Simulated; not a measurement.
# ZnS with a Zn vacancy: spectral function in the small cell's zone, part 2 of 4

Wanted: the spectral function A(k,E) of ZnS with a Zn vacancy along the parent's path.

DFT, PBE, plane-wave PAW, default files, scalar-relativistic.

So far. Step 2 (The host crystal): At this level the gap is 2.25 eV on the path.

### 3. Relaxation

System of this step: Zn7S8. The cell holds 15 atoms: 7 Zn and 8 S. Its edges and angles: a = 7.307 Å, b = 7.307 Å, c = 7.622 Å, α = 105.1°, β = 105.1°, γ = 117.1°. It derives from ZnS. How the cell was made: vacancy; removed: Zn. Nearest the centre at fractional (0.833, 0.833, 0.667): S8 at 2.31 Å, S11 at 2.31 Å, S9 at 2.31 Å, S15 at 2.40 Å, Zn7 at 3.81 Å, Zn5 at 3.81 Å, Zn6 at 3.81 Å, Zn2 at 3.82 Å.

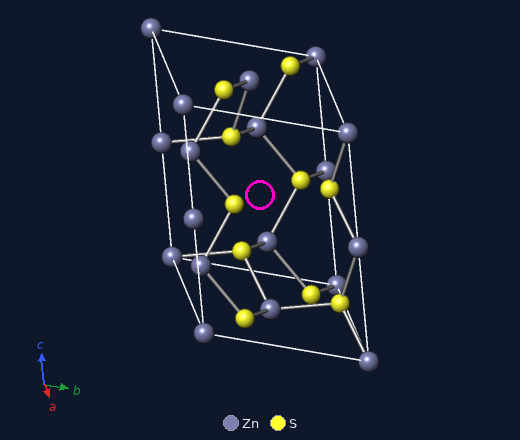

The cell of this step (zinc blue, sulfur yellow). A ring marks the centre wherever it is empty. Bonds to atoms that aren't drawn are left out. Some periodic images of atoms are drawn too.

Atoms near a foreign or missing neighbour move off the ideal sites, so they are relaxed first.

input.yaml reads:

```yaml
crystal:
  lattice:
    - [-3.811, 0.0, 6.234]
    - [-3.811, 0.0, -6.234]
    - [3.811, -6.6008456276, 0.0]
  atoms:
    - { symbol: Zn, position: [0.4166666666, 0.9166666667, 0.3333333334] }
    - { symbol: Zn, position: [0.4166666666, 0.9166666667, 0.8333333334] }
    - { symbol: Zn, position: [0.9166666667, 0.4166666667, 0.3333333334] }
    - { symbol: Zn, position: [0.9166666667, 0.4166666667, 0.8333333334] }
    - { symbol: Zn, position: [0.3333333334, 0.3333333334, 0.1666666667] }
    - { symbol: Zn, position: [0.3333333334, 0.3333333334, 0.6666666666] }
    - { symbol: Zn, position: [0.8333333334, 0.8333333334, 0.1666666667] }
    - { symbol: S, position: [0.6091666666, 0.7241666666, 0.3333333334], spin: 0.3 }
    - { symbol: S, position: [0.6091666666, 0.7241666666, 0.8333333334], spin: 0.3 }
    - { symbol: S, position: [0.1091666667, 0.2241666666, 0.3333333334] }
    - { symbol: S, position: [0.1091666667, 0.2241666666, 0.8333333334], spin: 0.3 }
    - { symbol: S, position: [0.5258333334, 0.1408333334, 0.1666666667] }
    - { symbol: S, position: [0.5258333334, 0.1408333334, 0.6666666666] }
    - { symbol: S, position: [0.0258333334, 0.6408333334, 0.1666666667] }
    - { symbol: S, position: [0.0258333334, 0.6408333334, 0.6666666666], spin: 0.3 }
magnetization:
  spin_polarized: true
kpoints:
  mp_grid: { grid: [4, 4, 4] }
scf:
  occupations: { method: fermi_dirac, width: 0.02 }
  n_extra_bands: 13
hamiltonian:
  xc: pbe
  pseudopotentials: { kind: paw }
output:
  forces: true
relax:
  f_tol: 0.04
  max_steps: 40
```

Started as:

```bash
dft run input.yaml --threads 4 --pin off --max-ram 12288MiB --backend cpu --events-out ev --progress --plain --runs-dir out
```

Numbers of over 12 decimals in the logs are rounded to 6 here.

What it wrote:

```text
Warning: the band count 79 (scf.n_extra_bands) hosts the net moment |M| = 1.2000 μB (N_el = 132) but caps the reachable moment at 2·n_bands − N_el = 26.0000 μB, below the 82 bands that the automatic rule leaves for it — a moment growing past the seed, or the majority channel's smearing tail, pins there with fewer empty majority states than that count leaves; raise or omit scf.n_extra_bands unless the cap is intended
[...]
Crystal: 15 atoms, lattice volume = 313.643 Å³
Basis set: ecut = 420 eV, 6127 PW (Γ), exchange–correlation on 100×100×108 points (8 copies of the dense FFT grid, shifted against one another)
Bands: 79, of which v1, the nominal top of the filled ones, is band 66 counted from 1 (65 counted from 0)
Symmetry: 2 space group operations
[...]
k-points: 24 of 64 (time reversal used)
[...]
Starting moments: Σ|m| = 1.2 μB on 4 of 15 sites
[...]
iter 1 solved again at ethr=2.31e-3 eV; its pass at ethr=3.10e-3 eV (dr2=3.05e0 eV) is discarded
SCF iter   1: F=—  HF=-30459.317136 eV  |F-HF|=—  |Δ(HF+E_count)|=         —  Δρ=1.92e-2 (↑1.92e-2 ↓1.92e-2)  dr2=3.06e0  dr2_m=2.35e-2  M=1.066 μB ∫|m|=1.105 μB  β_m=0.30  ethr=2.31e-3  ⟨swp⟩=1.2  Hψ=19791  notcnv=0
[...]
spin=Collinear: Kerker preconditioning applied to the charge; magnetization (m = ρ↑ − ρ↓) channel mixes plain (no charge-response kernel on spin).
SCF iter   2: F=—  HF=-30458.891013 eV  |F-HF|=—  |Δ(HF+E_count)|=   4.26e-1  Δρ=1.21e-2 (↑1.21e-2 ↓1.20e-2)  dr2=1.36e0  dr2_m=1.46e-2  M=1.132 μB ∫|m|=1.169 μB  β_m=0.30  ethr=2.31e-3  ⟨swp⟩=2.0  Hψ=4153  notcnv=0
[...]
SCF iter  14: F=—  HF=-30458.665962 eV  |F-HF|=—  |Δ(HF+E_count)|=   1.93e-5  Δρ=5.92e-4 (↑4.54e-4 ↓5.92e-4)  dr2=9.01e-3  dr2_m=4.28e-5  M=1.502 μB ∫|m|=1.568 μB  β_m=0.30  ethr=6.25e-7  ⟨swp⟩=1.3  Hψ=3631  notcnv=0  defer=248
[...]
spin-set hold released at iteration 14 (site moments contracting): the magnetisation degrees of freedom join the quasi-Newton model from the next iteration; the mixer history was flushed
SCF iter  15: F=—  HF=-30458.664998 eV  |F-HF|=—  |Δ(HF+E_count)|=   9.64e-4  Δρ=3.27e-4 (↑3.07e-4 ↓3.27e-4)  dr2=4.13e-3  dr2_m=9.52e-6  M=1.492 μB ∫|m|=1.560 μB  β_m=0.53  ethr=6.25e-7  ⟨swp⟩=2.5  Hψ=6379  notcnv=0  defer=248
[...]
SCF iter  21: F=-30458.664319 eV  HF=-30458.664321 eV  |F-HF|=2.14e-6  |Δ(HF+E_count)|=   1.66e-6  Δρ=1.42e-5 (↑1.36e-5 ↓1.42e-5)  dr2=1.30e-6  dr2_m=1.33e-7  M=1.415 μB ∫|m|=1.484 μB  ethr=1.61e-9  ⟨swp⟩=3.1  Hψ=10128  notcnv=0
SCF 1 converged in 21 iterations: F = -30458.664319 eV  dr2 = 1.30e-6
[...]
relax step   1: F+E_penalty+E_count = -30458.66431925 eV  Δ(F+E_penalty+E_count) = +0.000e0 eV  max|allowed force component| = 5.985e-1 eV/Å  Δτ_max = 0.0000 Å  (21 SCF iters, dr2 threshold 4.00e-5 eV, accepted)
[...]
Starting moments: Σ|m| = 1.2 μB on 4 of 15 sites; this step starts from the density that it was given
[...]
SCF iter   8: F=-30458.729135 eV  HF=-30458.729136 eV  |F-HF|=1.31e-6  |Δ(HF+E_count)|=   1.34e-7  Δρ=1.07e-5 (↑1.00e-5 ↓1.07e-5)  dr2=1.11e-6  dr2_m=3.47e-8  M=1.230 μB ∫|m|=1.291 μB  ethr=3.67e-9  ⟨swp⟩=1.6  Hψ=10577  notcnv=0
SCF 2 converged in 8 iterations: F = -30458.729135 eV  dr2 = 1.11e-6
relax step   2: F+E_penalty+E_count = -30458.72913492 eV  Δ(F+E_penalty+E_count) = -6.482e-2 eV  max|allowed force component| = 3.965e-1 eV/Å  Δτ_max = 0.0358 Å  (8 SCF iters, dr2 threshold 2.24e-5 eV, accepted)
SCF iter   1: F=—  HF=-30458.784533 eV  |F-HF|=—  |Δ(HF+E_count)|=         —  Δρ=1.70e-3 (↑1.70e-3 ↓1.68e-3)  dr2=1.81e-2  dr2_m=1.03e-3  M=1.123 μB ∫|m|=1.193 μB  β_m=0.30  ethr=1.34e-4  ⟨swp⟩=5.5  Hψ=9895  notcnv=0  defer=242
[...]
SCF iter  10: F=-30458.782044 eV  HF=-30458.782044 eV  |F-HF|=7.14e-8  |Δ(HF+E_count)|=   4.31e-7  Δρ=2.94e-6 (↑2.85e-6 ↓2.94e-6)  dr2=2.61e-7  dr2_m=2.95e-9  M=0.999 μB ∫|m|=1.051 μB  ethr=1.15e-9  ⟨swp⟩=1.8  Hψ=10903  notcnv=0
SCF 3 converged in 10 iterations: F = -30458.782044 eV  dr2 = 2.61e-7
[...]
relax step   3: F+E_penalty+E_count = -30458.78204376 eV  Δ(F+E_penalty+E_count) = -5.291e-2 eV  max|allowed force component| = 3.899e-2 eV/Å  Δτ_max = 0.0554 Å  (10 SCF iters, dr2 threshold 9.83e-6 eV, accepted)
[...]
SCF iter   6: F=-30458.782044 eV  HF=-30458.782044 eV  |F-HF|=5.82e-11  |Δ(HF+E_count)|=  8.00e-10  Δρ=2.46e-7 (↑1.86e-7 ↓2.46e-7)  dr2=2.22e-10  dr2_m=8.68e-11  M=0.999 μB ∫|m|=1.051 μB  ethr=1.61e-12  ⟨swp⟩=1.0  Hψ=10591  notcnv=0
SCF 4 converged in 6 iterations: F = -30458.782044 eV  dr2 = 2.22e-10
relax step   4: F+E_penalty+E_count = -30458.78204389 eV  Δ(F+E_penalty+E_count) = -1.283e-7 eV  max|allowed force component| = 3.901e-2 eV/Å  Δτ_max = 0.0000 Å  (6 SCF iters, accepted)
SCF converged after 6 iterations
Magnetization: 0.9992 μB (66.4996 up, 65.5004 down)
Absolute magnetization: 1.0527 μB (∫|ρ↑−ρ↓|, with the PAW one-centre terms)
[...]
Per-site moments (μB) at R_I (Å): [(0.00411753, 0.951289), (0.00899159, 0.955152), (0.00276478, 0.952671), (0.00899159, 0.955152), (0.00942442, 0.956326), (0.00882743, 0.957189), (0.00942442, 0.956326), (0.143800, 0.951289), (0.159613, 0.957189), (0.011513, 0.971260), (0.159613, 0.957189), (0.0067092, 0.969649), (0.013806, 0.971194), (0.0067092, 0.969649), (0.109389, 0.952671)]
Free energy (F): -30458.782044 eV
[...]
Internal energy: -30458.773223 eV  (E = F + TS)
E sigma→0 (E₀):  -30458.777633 eV
Entropy (-TS):   -0.008821 eV (-0.588 meV/atom)
Fermi energy:    4.785391 eV
[...]
--- Forces (eV/Å), atoms counted from 1 ---
  atom   1  Zn    -0.00000000     0.00230780    -0.03900544
  atom   2  Zn     0.01138496    -0.00218109     0.01057086
  atom   3  Zn    -0.00000000    -0.00547586     0.02249788
  atom   4  Zn    -0.01138496    -0.00218109     0.01057086
  atom   5  Zn     0.01138068     0.00947704     0.00908237
  atom   6  Zn    -0.00000000     0.00369049     0.01230810
  atom   7  Zn    -0.01138068     0.00947704     0.00908237
  atom   8  S      0.00000000    -0.00118600     0.01362080
  atom   9  S     -0.01129288    -0.01373011    -0.00353680
  atom  10  S      0.00000000     0.00081814    -0.01497698
  atom  11  S      0.01129288    -0.01373011    -0.00353680
  atom  12  S      0.00477635    -0.01032524    -0.00427783
  atom  13  S      0.00000000     0.01228399    -0.01359505
  atom  14  S     -0.00477635    -0.01032524    -0.00427783
  atom  15  S     -0.00000000     0.02108108    -0.00452812
  max |Σ_I F_I| component: 1.63e-6 eV/Å
--- Relaxed structure (4 steps of the walk, 4 accepted, 0 SCFs on fresh bases) ---
  F+E_penalty+E_count = -30458.78204389 eV   max|allowed force component| = 3.901e-2 eV/Å
  atoms:
    - { symbol: Zn, position: [0.423127, 0.909723, 0.332850] }
    - { symbol: Zn, position: [0.415659, 0.905941, 0.830810] }
    - { symbol: Zn, position: [0.921332, 0.420754, 0.342086] }
    - { symbol: Zn, position: [0.924868, 0.415150, 0.830810] }
    - { symbol: Zn, position: [0.335830, 0.334924, 0.163306] }
    - { symbol: Zn, position: [0.336826, 0.333067, 0.669893] }
    - { symbol: Zn, position: [0.828382, 0.827476, 0.163306] }
    - { symbol: S, position: [0.610131, 0.726822, 0.336953] }
    - { symbol: S, position: [0.608187, 0.726055, 0.830136] }
    - { symbol: S, position: [0.106481, 0.226355, 0.332836] }
    - { symbol: S, position: [0.104082, 0.221949, 0.830136] }
    - { symbol: S, position: [0.523726, 0.143702, 0.166445] }
    - { symbol: S, position: [0.524289, 0.142869, 0.667159] }
    - { symbol: S, position: [0.022743, 0.642719, 0.166445] }
    - { symbol: S, position: [0.021003, 0.649160, 0.670163] }
```

It took 66 s on 4 threads of Intel Xeon 6975P-C (Granite Rapids), shared host; peak memory 1.5 GiB; 4.3 min of CPU time.

Step by step:

| step | energy less that of the first step (eV) | largest force component (eV/Å) |
| --- | --- | --- |
| 1 | 0.0000 | 0.5985 |
| 2 | -0.0648 | 0.3965 |
| 3 | -0.1177 | 0.0390 |
| 4 | -0.1177 | 0.0390 |

The run keeps the 2 symmetry operations that it works with, so distortions that break them were not tested.

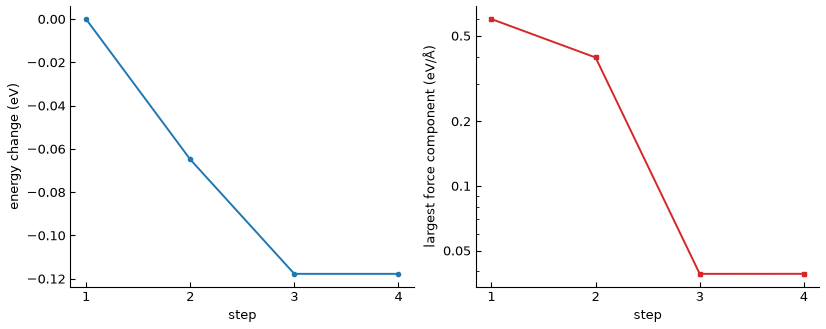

Energy and largest force along the relaxation.

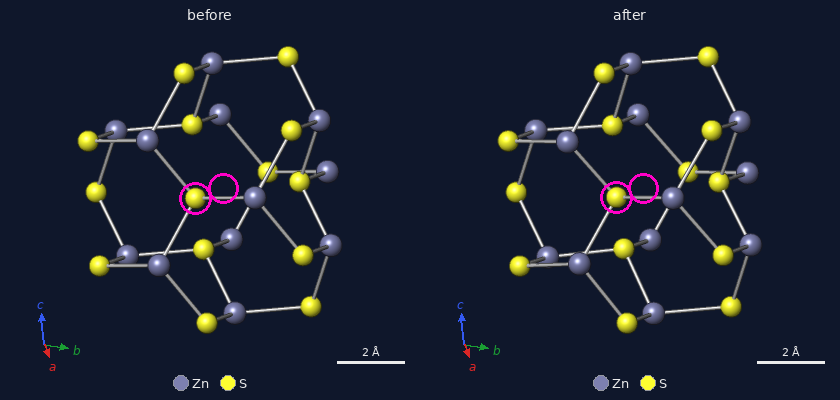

Before and after: the atoms that start within 5 Å of the centre. S15, which moves most, is ringed if it is among them. A ring with no atom in it marks the empty centre.

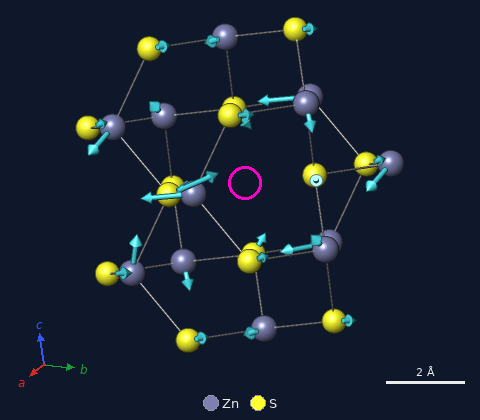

Displacements in the relaxation near the centre, exaggerated; the longest in the cell stands for 0.09 Å. A ring marks the centre wherever it is empty.

The atoms that moved most (Å):

| atom | dx | dy | dz | length |
| --- | --- | --- | --- | --- |
| S15 | 0.000 | -0.023 | -0.082 | 0.085 |
| Zn1 | 0.000 | 0.003 | 0.084 | 0.084 |
| Zn2 | 0.035 | 0.017 | 0.061 | 0.072 |
| Zn4 | -0.035 | 0.017 | 0.061 | 0.072 |
| Zn3 | 0.000 | -0.058 | 0.004 | 0.058 |
| Zn7 | 0.028 | 0.022 | 0.006 | 0.036 |
| Zn5 | -0.028 | 0.022 | 0.006 | 0.036 |
| S9 | -0.016 | 0.021 | -0.018 | 0.032 |

This step gave:

- free energy: -30458.7820 eV
- energy at zero smearing: -30458.7776 eV
- smearing term TS: 0.008821 eV
- Fermi energy: 4.785 eV
- magnetization: 0.9992 μB
- absolute magnetization: 1.053 μB
- symmetry operations: 2

The relaxation ends 7.8 meV an atom lower, with a largest force component of 0.039 eV/Å.

(Continued in part 3 of 4.)

[Logs are printed without paths, hosts, clocks, repeated set-up lines and the standing remarks that a program may print on its own settings, such as how far it seeks lower states.]

[Hosts, paths, dates, database ids (printed as entryN), source tags and the programs' standing remarks are cut or masked in the printed files.]

[Maps of the electrostatic potential energy from the program leave out the sawtooth potential of an applied field or a dipole correction, so their vacuum need not be flat; work functions include it.]
